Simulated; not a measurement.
## Charge state −1 of V_B-O_P in BP (F-43m)

One charge state (−1) of a complex in BP (F-43m), run in a cell of 64 host atoms with 1 site emptied and 1 O put on a site of the host.

Program: an electronic-structure code. Level of theory: plane-wave PAW DFT, HSE06; relaxation and single points of a defect supercell at fixed charge in a uniform background. Results are calculated unless marked as measured.

In doubt: the hybrid run may have settled on a false gap or state, so the values of those runs are not to be relied on.

## (1) Set-up

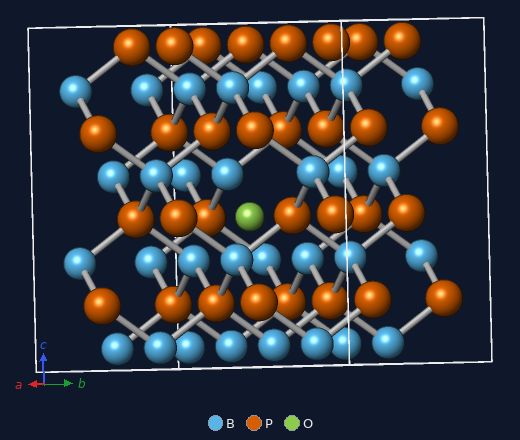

The cell as given, slightly off an axis (boron blue, phosphorus orange, oxygen green). Bonds to atoms that aren't drawn are left out.

The cell holds 63 atoms: 31 B, 31 P and 1 O. Cell: a = 9.040 Å, b = 9.040 Å, c = 9.040 Å, α = 90.0°, β = 90.0°, γ = 90.0°. It derives from BP (space group F-43m). Nearest the centre at fractional (0.438, 0.438, 0.438): O8 at 0.98 Å, B34 at 2.46 Å, B19 at 2.46 Å, B12 at 2.46 Å, P46 at 2.46 Å, P53 at 2.46 Å, P31 at 2.46 Å, B51 at 3.34 Å. The cell carries charge −1.

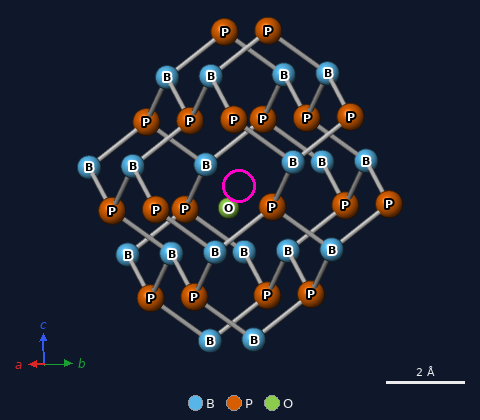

The atoms within 5 Å of the centre. A ring marks the centre wherever it is empty.

As a file:

```xyz
63
Lattice="9.0404 0.0000 0.0000 0.0000 0.0000 -9.0404 0.0000 9.0404 0.0000" Properties=species:S:1:pos:R:3 pbc="T T T"
B     0.0000    0.0000    0.0000
B     0.0000    2.2601   -2.2601
B     2.2601    2.2601    0.0000
B     2.2601    0.0000   -2.2601
P     1.1300    3.3901   -1.1300
P     1.1300    1.1300   -3.3901
P     3.3901    1.1300   -1.1300
O     3.3901    3.3901   -3.3901
B     0.0000    4.5202    0.0000
B     0.0000    6.7803   -2.2601
B     2.2601    6.7803    0.0000
B     2.2601    4.5202   -2.2601
P     1.1300    7.9103   -1.1300
P     1.1300    5.6502   -3.3901
P     3.3901    5.6502   -1.1300
P     3.3901    7.9103   -3.3901
B     0.0000    0.0000   -4.5202
B     0.0000    2.2601   -6.7803
B     2.2601    2.2601   -4.5202
B     2.2601    0.0000   -6.7803
P     1.1300    3.3901   -5.6502
P     1.1300    1.1300   -7.9103
P     3.3901    1.1300   -5.6502
P     3.3901    3.3901   -7.9103
B     0.0000    4.5202   -4.5202
B     0.0000    6.7803   -6.7803
B     2.2601    6.7803   -4.5202
B     2.2601    4.5202   -6.7803
P     1.1300    7.9103   -5.6502
P     1.1300    5.6502   -7.9103
P     3.3901    5.6502   -5.6502
P     3.3901    7.9103   -7.9103
B     4.5202    0.0000    0.0000
B     4.5202    2.2601   -2.2601
B     6.7803    2.2601    0.0000
B     6.7803    0.0000   -2.2601
P     5.6502    3.3901   -1.1300
P     5.6502    1.1300   -3.3901
P     7.9103    1.1300   -1.1300
P     7.9103    3.3901   -3.3901
B     4.5202    4.5202    0.0000
B     4.5202    6.7803   -2.2601
B     6.7803    6.7803    0.0000
B     6.7803    4.5202   -2.2601
P     5.6502    7.9103   -1.1300
P     5.6502    5.6502   -3.3901
P     7.9103    5.6502   -1.1300
P     7.9103    7.9103   -3.3901
B     4.5202    0.0000   -4.5202
B     4.5202    2.2601   -6.7803
B     6.7803    2.2601   -4.5202
B     6.7803    0.0000   -6.7803
P     5.6502    3.3901   -5.6502
P     5.6502    1.1300   -7.9103
P     7.9103    1.1300   -5.6502
P     7.9103    3.3901   -7.9103
B     4.5202    6.7803   -6.7803
B     6.7803    6.7803   -4.5202
B     6.7803    4.5202   -6.7803
P     5.6502    7.9103   -5.6502
P     5.6502    5.6502   -7.9103
P     7.9103    5.6502   -5.6502
P     7.9103    7.9103   -7.9103
```

Screening for the image-charge correction: ε∞ = 9.30, ε0 = 9.45, computed on the host (DFPT, PBEsol, on the LDA cell), and a cell off the functional's own equilibrium shifts the ionic part.

The cell's shortest repeat is 9.0 Å.

The run is spin-polarised, with the moment locked to 1 μB.

## (2) Relaxation, HSE06

Each atom starts 0.05 Å or so off its site in a random direction: a symmetric start keeps its symmetry, and would miss off-centre moves and Jahn–Teller distortions. Forces are taken at the zone centre alone. The cell holds 1 electron more than the neutral one, with a uniform background that keeps it neutral on the whole. The electron count is odd, so at least one spin is unpaired; this run locks the moment at 1 μB.

The input, qm1_M1.relax_smeared/input.yaml:

```yaml
crystal:
  lattice:
    - [4.5201892, 0.0, 0.0]
    - [0.0, 0.0, -4.5201892]
    - [0.0, 4.5201892, 0.0]
  atoms:
    - { symbol: B, position: [0.0, 0.0, 0.0] }
    - { symbol: B, position: [0.0, 0.5, 0.5] }
    - { symbol: B, position: [0.5, 0.0, 0.5] }
    - { symbol: B, position: [0.5, 0.5, 0.0] }
    - { symbol: P, position: [0.25, 0.25, 0.75] }
    - { symbol: P, position: [0.25, 0.75, 0.25] }
    - { symbol: P, position: [0.75, 0.25, 0.25] }
    - { symbol: P, position: [0.75, 0.75, 0.75] }
  supercell: [2, 2, 2]
  defects: [{ vacancy: 56 }, { substitution: { at: 7, symbol: O } }]
total_charge: -1
basis:
  ecutwfc: 420
  xc_grid: 2
hamiltonian:
  xc: hse06
kpoints:
  mp_grid: { grid: [1, 1, 1] }
magnetization:
  spin_polarized: true
  initial_magnetization: 1
  spin_locking: { lock_magnetization: hard }
scf:
  occupations: { method: fermi_dirac, width: 0.01 }
  max_iter: 100
output:
  forces: true
  charged_corrections:
    epsilon: 9.3
    static_epsilon: 9.45
    defect_position: [0.4375, 0.4375, 0.4375]
relax:
  f_tol: 0.01
  max_steps: 80
  random_displacement: { amplitude: 0.05, seed: 1671 }
checkpoint:
  write: "../qm1_M1.relax_smeared.run"
  compress: false
  write_wavefunctions: true
  write_every: 100000
```

Run with:

```bash
$ dft run input.yaml --threads 4 --pin off --max-ram 11304MiB --backend cpu --events-out ev --progress --plain --runs-dir out
```

Numbers of over 12 decimals in the logs are rounded to 6 here.

The log of the run:

```text
[... repeated set-up lines and file paths are left out, and long positions are rounded to six places ...]
exact exchange: scf.exx.singularity resolves to wigner_seitz, which cuts the screened interaction at the faces of the exchange supercell's Wigner-Seitz cell, so that each pair interacts once, at the shortest of its separations (the periodic images that this [...]
Engine: dft, aarch64-unknown-linux-gnu
Pseudopotentials: kind: paw
Pseudopotential: B, paw, valence charge 3, recommended cutoff 420 eV (normal), B.paw
Pseudopotential: P, paw, valence charge 5, recommended cutoff 420 eV (normal), P.paw
Pseudopotential: O, paw, valence charge 6, recommended cutoff 420 eV (normal), O.paw
Functional definition: HSE06
  parameter a = 0.25
  parameter omega = 0.11/bohr
  exchange = pbe_x - a*pbe_x_sr(omega) + a*exact_x_sr(omega)
  correlation = pbe_c
Crystal: 63 atoms, lattice volume = 738.856 Å³
Basis set: ecut = 420 eV, 14411 PW (Γ), exchange–correlation on 128×128×128 points (8 copies of the dense FFT grid, shifted against one another)
Bands: 191, of which v1, the nominal top of the filled ones, is band 128 counted from 1 (127 counted from 0)
Symmetry: 1 space group operations
k-points: 1
Non-local potential: B, projectors of the file, l = 0: 2, l = 1: 2, l = 2: 1
Non-local potential: P, projectors of the file, l = 0: 2, l = 1: 2, l = 2: 2
Non-local potential: O, projectors of the file, l = 0: 2, l = 1: 2, l = 2: 1
PAW form: soft (Blöchl's): semilocal exchange-correlation on the pseudo side does not see the compensation charge
PAW frozen core: B, regenerated for the run's functional, and the local potential with it (the file was generated under x = pbe(κ = 0.804, μ = 0.219515), c = pbe(β = 0.066725))
PAW frozen core: P, regenerated for the run's functional, and the local potential with it (the file was generated under x = pbe(κ = 0.804, μ = 0.219515), c = pbe(β = 0.066725))
PAW frozen core: O, regenerated for the run's functional, and the local potential with it (the file was generated under x = pbe(κ = 0.804, μ = 0.219515), c = pbe(β = 0.066725))
PAW one-centre angular grid: B, 110 points (default); XC on 64 Gauss nodes
PAW one-centre angular grid: P, 110 points (default); XC on 64 Gauss nodes
PAW one-centre angular grid: O, 110 points (default); XC on 96 Gauss nodes
Initial density: superposition of atomic densities (chi_scale 0.1, normalization cell, long waves kept (reshape's long-wave potential 0.65 eV rms))
Starting moments: Σ|m| = 1 μB on 63 of 63 sites
Initial wavefunctions: pseudopotential atomic-orbital guess
Functional: x = pbe(κ = 0.804, μ = 0.219515), c = pbe(β = 0.066725), warm-up for x = pbe(κ = 0.804, μ = 0.219515) + 0.25 (exact − pbe) at short range (hse, ω = 0.207870 Å⁻¹), c = pbe(β = 0.066725); [...]
iter 1 solved again at ethr=7.29e-2 eV; its pass at ethr=1.00e-1 eV (dr2=1.86e2 eV) is discarded
SCF iter   1: F=—  HF=-28864.518974 eV  |F-HF|=—  |Δ(HF+E_count)|=         —  Δρ=6.17e-2 (↑6.14e-2 ↓6.17e-2)  dr2=1.86e2  dr2_m=3.50e-3  M=1.000 μB ∫|m|=1.001 μB  β_m=0.30  ethr=7.29e-2  ⟨swp⟩=2.0  Hψ=2238  notcnv=0
preconditioner: auto → Kerker (q_TF=auto, 2.285 Å⁻¹)  [metal: Δε(μ)=0.005 eV  Ē_g=10.907 eV  σ=0.010 eV  W_gap=0.13  n_scr=146 (ndim 8)  ℏωp=21.8 eV  f_vac=0.000  D(μ)=49.36/eV (n_scr^D=514)]
spin=Collinear: Kerker preconditioning applied to the charge; magnetization (m = ρ↑ − ρ↓) channel mixes plain (no charge-response kernel on spin).
SCF iter   2: F=—  HF=-28843.188552 eV  |F-HF|=—  |Δ(HF+E_count)|=    2.13e1  Δρ=3.49e-2 (↑3.46e-2 ↓3.49e-2)  dr2=4.47e1  dr2_m=4.86e-2  M=1.000 μB ∫|m|=1.012 μB  β_m=0.37  ethr=7.29e-2  ⟨swp⟩=3.0  Hψ=780  notcnv=0
SCF iter   3: F=—  HF=-28834.582003 eV  |F-HF|=—  |Δ(HF+E_count)|=    8.61e0  Δρ=2.51e-2 (↑2.47e-2 ↓2.51e-2)  dr2=2.52e1  dr2_m=3.72e-2  M=1.000 μB ∫|m|=1.026 μB  β_m=0.35  ethr=1.75e-2  ⟨swp⟩=5.0  Hψ=1048  notcnv=0
SCF iter   4: F=—  HF=-28831.707197 eV  |F-HF|=—  |Δ(HF+E_count)|=    2.87e0  Δρ=9.09e-3 (↑8.47e-3 ↓9.09e-3)  dr2=7.13e0  dr2_m=1.90e-2  M=1.000 μB ∫|m|=1.054 μB  β_m=0.32  ethr=9.87e-3  ⟨swp⟩=6.0  Hψ=1006  notcnv=0
SCF iter   5: F=—  HF=-28830.518677 eV  |F-HF|=—  |Δ(HF+E_count)|=    1.19e0  Δρ=5.52e-3 (↑4.64e-3 ↓5.52e-3)  dr2=1.06e0  dr2_m=1.69e-2  M=1.000 μB ∫|m|=1.084 μB  β_m=0.37  ethr=2.80e-3  ⟨swp⟩=6.0  Hψ=1028  notcnv=0
SCF iter   6: F=—  HF=-28830.617480 eV  |F-HF|=—  |Δ(HF+E_count)|=   9.88e-2  Δρ=5.02e-3 (↑4.12e-3 ↓5.02e-3)  dr2=2.05e0  dr2_m=1.05e-2  M=1.000 μB ∫|m|=1.064 μB  β_m=0.28  ethr=4.15e-4  ⟨swp⟩=7.0  Hψ=1151  notcnv=0  defer=4
SCF iter   7: F=—  HF=-28830.402880 eV  |F-HF|=—  |Δ(HF+E_count)|=   2.15e-1  Δρ=2.42e-3 (↑1.67e-3 ↓2.42e-3)  dr2=1.63e-1  dr2_m=6.93e-3  M=1.000 μB ∫|m|=1.124 μB  β_m=0.28  ethr=4.15e-4  ⟨swp⟩=8.0  Hψ=1026  notcnv=0  defer=2
SCF iter   8: F=—  HF=-28830.402917 eV  |F-HF|=—  |Δ(HF+E_count)|=   3.73e-5  Δρ=2.31e-3 (↑1.18e-3 ↓2.31e-3)  dr2=1.70e-1  dr2_m=6.37e-3  M=1.000 μB ∫|m|=1.356 μB  β_m=0.26  ethr=6.40e-5  ⟨swp⟩=7.0  Hψ=1014  notcnv=0
iter 9 solved again at ethr=5.64e-6 eV; its pass at ethr=6.40e-5 eV (dr2=1.44e-2 eV) is discarded
SCF iter   9: F=—  HF=-28830.396219 eV  |F-HF|=—  |Δ(HF+E_count)|=   6.70e-3  Δρ=1.10e-3 (↑7.18e-4 ↓1.10e-3)  dr2=1.45e-2  dr2_m=2.53e-3  M=1.000 μB ∫|m|=1.200 μB  β_m=0.30  ethr=5.64e-6  ⟨swp⟩=7.5  Hψ=1658  notcnv=0
SCF iter  10: F=—  HF=-28830.399866 eV  |F-HF|=—  |Δ(HF+E_count)|=   3.65e-3  Δρ=7.44e-4 (↑4.77e-4 ↓7.44e-4)  dr2=7.41e-3  dr2_m=1.25e-3  M=1.000 μB ∫|m|=1.262 μB  β_m=0.30  ethr=5.64e-6  ⟨swp⟩=6.0  Hψ=953  notcnv=0
SCF iter  11: F=—  HF=-28830.401883 eV  |F-HF|=—  |Δ(HF+E_count)|=   2.02e-3  Δρ=4.49e-4 (↑2.49e-4 ↓4.49e-4)  dr2=3.18e-3  dr2_m=5.65e-4  M=1.000 μB ∫|m|=1.267 μB  β_m=0.27  ethr=2.91e-6  ⟨swp⟩=6.0  Hψ=918  notcnv=0
SCF iter  12: F=—  HF=-28830.402451 eV  |F-HF|=—  |Δ(HF+E_count)|=   5.67e-4  Δρ=2.48e-4 (↑1.70e-4 ↓2.48e-4)  dr2=7.98e-4  dr2_m=2.32e-4  M=1.000 μB ∫|m|=1.291 μB  β_m=0.32  ethr=1.25e-6  ⟨swp⟩=3.0  Hψ=675  notcnv=0
SCF iter  13: F=—  HF=-28830.402837 eV  |F-HF|=—  |Δ(HF+E_count)|=   3.87e-4  Δρ=1.68e-4 (↑1.09e-4 ↓1.68e-4)  dr2=3.06e-4  dr2_m=1.03e-4  M=1.000 μB ∫|m|=1.284 μB  β_m=0.34  ethr=3.13e-7  ⟨swp⟩=3.5  Hψ=713  notcnv=0
SCF iter  14: F=—  HF=-28830.403000 eV  |F-HF|=—  |Δ(HF+E_count)|=   1.63e-4  Δρ=9.90e-5 (↑6.05e-5 ↓9.90e-5)  dr2=1.79e-4  dr2_m=3.38e-5  M=1.000 μB ∫|m|=1.289 μB  β_m=0.35  ethr=1.20e-7  ⟨swp⟩=4.0  Hψ=740  notcnv=0
SCF iter  15: F=—  HF=-28830.403040 eV  |F-HF|=—  |Δ(HF+E_count)|=   3.97e-5  Δρ=5.71e-5 (↑3.16e-5 ↓5.71e-5)  dr2=3.82e-5  dr2_m=1.06e-5  M=1.000 μB ∫|m|=1.294 μB  β_m=0.40  ethr=7.02e-8  ⟨swp⟩=3.5  Hψ=679  notcnv=0
[...]
hybrid outer 1: dexx = +1.155e-3 eV, tail = 2.41e-7 eV
SCF iter   1: F=—  HF=-28854.234698 eV  |F-HF|=—  |Δ(HF+E_count)|=         —  Δρ=2.36e-6 (↑1.91e-6 ↓2.36e-6)  dr2=1.16e-7  dr2_m=1.65e-8  M=1.000 μB ∫|m|=1.210 μB  β_m=0.30  ethr=4.73e-10  ⟨swp⟩=10.0  Hψ=1265  notcnv=0
SCF iter   2: F=—  HF=-28854.234698 eV  |F-HF|=—  |Δ(HF+E_count)|=   7.39e-9  Δρ=1.99e-6 (↑1.35e-6 ↓1.99e-6)  dr2=2.86e-8  dr2_m=1.33e-8  M=1.000 μB ∫|m|=1.210 μB  β_m=0.38  ethr=4.36e-11  ⟨swp⟩=3.0  Hψ=694  notcnv=0
SCF iter   3: F=—  HF=-28854.234698 eV  |F-HF|=—  |Δ(HF+E_count)|=   1.43e-8  Δρ=1.54e-6 (↑1.00e-6 ↓1.54e-6)  dr2=1.15e-8  dr2_m=8.89e-9  M=1.000 μB ∫|m|=1.210 μB  β_m=0.69  ethr=9.76e-12  ⟨swp⟩=3.5  Hψ=722  notcnv=0
SCF iter   4: F=—  HF=-28854.234698 eV  |F-HF|=—  |Δ(HF+E_count)|=   2.20e-8  Δρ=5.87e-7 (↑5.59e-7 ↓5.87e-7)  dr2=1.55e-8  dr2_m=1.48e-9  M=1.000 μB ∫|m|=1.210 μB  β_m=0.61  ethr=3.84e-12  ⟨swp⟩=4.0  Hψ=882  notcnv=0
SCF iter   5: F=-28854.234698 eV  HF=-28854.234698 eV  |F-HF|=5.17e-9  |Δ(HF+E_count)|=   1.39e-9  Δρ=5.70e-7 (↑2.92e-7 ↓5.70e-7)  dr2=8.28e-9  dr2_m=1.06e-9  M=1.000 μB ∫|m|=1.210 μB  ethr=3.84e-12  ⟨swp⟩=4.0  Hψ=761  notcnv=0
SCF 27 stopped early in 5 iterations: F = -28854.234698 eV  dr2 = 8.28e-9
hybrid outer 2: dexx = +7.844e-8 eV, tail = 7.81e-8 eV, Δε = 3.25e-5 eV (about 1.47e-5 eV left of the loop's levels), ΔF = 1.24e-3 eV/Å (tail 4.45e-3)
SCF iter   1: F=—  HF=-28854.234698 eV  |F-HF|=—  |Δ(HF+E_count)|=         —  Δρ=1.44e-7 (↑1.44e-7 ↓1.34e-7)  dr2=1.25e-9  dr2_m=5.07e-11  M=1.000 μB ∫|m|=1.210 μB  β_m=0.30  ethr=3.72e-11  ⟨swp⟩=11.0  Hψ=1123  notcnv=0
SCF iter   2: F=—  HF=-28854.234698 eV  |F-HF|=—  |Δ(HF+E_count)|=  9.42e-10  Δρ=2.36e-7 (↑1.18e-7 ↓2.36e-7)  dr2=8.34e-10  dr2_m=1.78e-10  M=1.000 μB ∫|m|=1.210 μB  β_m=0.42  ethr=1.27e-12 (applied; sched 1.00e-12)  ⟨swp⟩=3.0  Hψ=685  notcnv=0
SCF iter   3: F=—  HF=-28854.234698 eV  |F-HF|=—  |Δ(HF+E_count)|=  6.55e-10  Δρ=2.69e-7 (↑1.03e-7 ↓2.69e-7)  dr2=6.58e-10  dr2_m=2.15e-10  M=1.000 μB ∫|m|=1.210 μB  β_m=0.71  ethr=1.20e-12 (applied; sched 1.00e-12)  ⟨swp⟩=3.5  Hψ=646  notcnv=0
SCF iter   4: F=-28854.234698 eV  HF=-28854.234698 eV  |F-HF|=2.04e-10  |Δ(HF+E_count)|=  4.04e-10  Δρ=1.42e-7 (↑1.03e-7 ↓1.42e-7)  dr2=4.01e-10  dr2_m=8.12e-11  M=1.000 μB ∫|m|=1.210 μB  ethr=1.22e-12 (applied; sched 1.00e-12)  ⟨swp⟩=3.0  Hψ=653  notcnv=0
SCF 28 converged in 4 iterations: F = -28854.234698 eV  dr2 = 4.01e-10
  Residual-converged pass: ⟨swp⟩=3.0  Hψ=627  notcnv=0  max |occ|·‖R‖ = 3.0e-7 eV (tolerance 3.4e-7 eV)  dr2=4.18e-10  dr2_m=8.14e-11  dr2_onsite=1.19e-11  max |Δocc| = 2.5e-25
hybrid outer 3: dexx = +3.752e-9 eV, tail = 3.40e-9 eV, Δε = 3.38e-5 eV (about 1.45e-5 eV left of the loop's levels), ΔF = 6.83e-5 eV/Å (tail 2.19e-4)
this state was not tested for a lower state beside it, because the functional holds exact exchange (a hybrid, or Hartree-Fock), whose exchange loop this test does not read (fock_operator); [...]
relax step  11: F+E_penalty+E_count = -28854.23469842 eV  Δ(F+E_penalty+E_count) = -5.338e-5 eV  max|allowed force component| = 6.459e-3 eV/Å  Δτ_max = 0.0033 Å  (18 SCF iters, accepted)
hybrid SCF converged: 3 outer / 18 inner (+0 warm-up), last move |dexx| = 3.75e-9 eV, tail = 3.40e-9 eV
Magnetization: 1.0000 μB (128.0000 up, 127.0000 down)
Absolute magnetization: 1.2147 μB (∫|ρ↑−ρ↓|, with the PAW one-centre terms)
Spin contamination: 0.0091 ħ² per cell (⟨S²⟩ above its minimum at these occupations)
Per-site moments (μB) at R_I (Å): [(0.00163531, 0.805159), (-0.000443402, 0.803344), (0.00213301, 0.803242), [... 60 left out ...]
Free energy (F): -28854.234698 eV
Harris-Foulkes:  -28854.234698 eV  (|F-HF|=2.04e-10)
Internal energy: -28854.234698 eV  (E = F + TS)
E sigma→0 (E₀):  -28854.234698 eV
Fermi energy:    10.017653 (↑ 10.144452, ↓ 10.017653) eV
--- Per-component energies (eV) ---
  E_band       = 382.233730
  E_kinetic    = 3977.471832
  E_local      = -2645.879009  (includes V_loc(G=0)·N_el)
  E_nonlocal   = 1421.539278
  E_hartree    = 743.141926
  E_xc         = -2468.695673
  E_vxc        = -2614.296638  (∫ρ·V_xc dr)
  E_exx        = -447.444123  (= α·E_x^exact, valence–valence)
  E_paw        = -20372.033812  (= ΣΔE_a)
  E_vpaw       = -347.999805  (= ΣTr[D̂ρ^β])
  E_aug_tail   = 0.002459  (compensation charges beyond the density's cutoff)
  E_ewald      = -9059.576450
  E_core_change = -2.761126  (= ΣΔE_core)
  E_smearing   = -0.000000  (= −TS)
  E_closure    = 0.000000  (closes the sum)
  E_deformation_potential = -16.055399  (in the stress; not in F)
  Σ components = -28854.234698   (vs F -28854.234698, Δ=3.64e-12)
--- Forces (eV/Å), atoms counted from 1 ---
  atom   1  B     -0.00016541     0.00035490    -0.00019035
  atom   2  B      0.00093225    -0.00031644     0.00004903
  [... 5 atoms left out ...]
  atom   8  O     -0.00319820    -0.00103610    -0.00566006
  [... 3 atoms left out ...]
  atom  12  B     -0.00080372     0.00559325     0.00234535
  [... 6 atoms left out ...]
  atom  19  B      0.00065495     0.00065957     0.00191610
  [... 11 atoms left out ...]
  atom  31  P     -0.00175638    -0.00027079    -0.00003021
  [... 2 atoms left out ...]
  atom  34  B      0.00645844    -0.00482044     0.00397722
  [... 3 atoms left out ...]
  atom  38  P     -0.00085994    -0.00055455    -0.00068827
  [... 7 atoms left out ...]
  atom  46  P     -0.00396175     0.00117841    -0.00205357
  [... 3 atoms left out ...]
  atom  50  B      0.00298293    -0.00294908    -0.00176238
  atom  51  B      0.00098274    -0.00049721    -0.00049981
  [... 1 atom left out ...]
  atom  53  P     -0.00512780     0.00177108     0.00137574
  [... 10 atoms left out ...]
  max |Σ_I F_I| component: 2.32e-5 eV/Å
--- Charged-cell corrections in eV (Makov–Payne, q = -1.000 e, ε = 9.450) ---
  F (periodic)     = -28854.234698  (uncorrected; the corrections below are reported, never added to it)
  E_corr1          = +0.239116  (monopole, q²α_M/2εL)
  F Makov-Payne    = -28853.995583  (F + E_corr1; no measured alignment; for a localised charge, not one spread in a band: unchecked)
  no potential alignment in this run, which stands beside a crystal: run the host's input off dft write-host-input, and read the two finished runs by dft place-levels (neither reads a slab, a wire or a sheet, whose cell leaves a vacuum)
--- Band table (eV) ---
  k-point 0 ↑: bands = ["-14.6958", "-8.3290", "-6.8504", "-6.8368", [... 165 left out ...] "14.7086", "14.7698", "14.7868", "14.9056"]
  k-point 0 ↓: bands = ["-14.6869", "-8.3125", "-6.8378", "-6.8226", [... 165 left out ...] "14.7313", "14.7928", "14.7958", "14.9198"]
  guard bands above this table: 18 of the run's 191 bands. The solve was not asked for them (output.publish_guard_bands: true or output.eigenvalues: true publishes all)
--- Relaxed structure (11 steps of the walk, 9 accepted, 0 SCFs on fresh bases) ---
  F+E_penalty+E_count = -28854.23469842 eV   max|allowed force component| = 6.459e-3 eV/Å
  atoms:
    - { symbol: B, position: [0.000144, -0.000134, -0.000621] }
    - { symbol: B, position: [-0.001301, 0.248368, 0.247882] }
    [... 5 atoms left out ...]
    - { symbol: O, position: [0.348359, 0.348499, 0.348054] }
    [... 3 atoms left out ...]
    - { symbol: B, position: [0.259551, 0.260130, 0.477058] }
    [... 6 atoms left out ...]
    - { symbol: B, position: [0.259510, 0.477617, 0.259615] }
    [... 11 atoms left out ...]
    - { symbol: P, position: [0.374375, 0.628082, 0.627517] }
    [... 2 atoms left out ...]
    - { symbol: B, position: [0.477211, 0.260334, 0.259878] }
    [... 3 atoms left out ...]
    - { symbol: P, position: [0.618602, 0.377932, 0.130693] }
    [... 7 atoms left out ...]
    - { symbol: P, position: [0.631608, 0.378486, 0.622938] }
    [... 3 atoms left out ...]
    - { symbol: B, position: [0.501600, 0.745930, 0.254648] }
    - { symbol: B, position: [0.750744, 0.501068, 0.250494] }
    [... 1 atom left out ...]
    - { symbol: P, position: [0.631595, 0.623511, 0.378005] }
    [... 10 atoms left out ...]
```

Wall time 20 min (4 threads of Arm Neoverse V1, shared host); peak memory 1.9 GiB; 79 min of CPU time.

(Part 1 of 2 ends here.)

[Logs are printed without paths, hosts, clocks, repeated set-up lines and the standing remarks that a program may print on its own settings, such as how far it seeks lower states.]

[Hosts, paths, dates, database ids (printed as entryN), source tags and the programs' standing remarks are cut or masked in the printed files.]

[A defect's name tells the site on which it was built; relaxed atoms can leave that site.]

[For some hosts the program warned that the k-mesh of the response run may be too coarse for force constants and the static dielectric constant; such warnings are not shown here.]
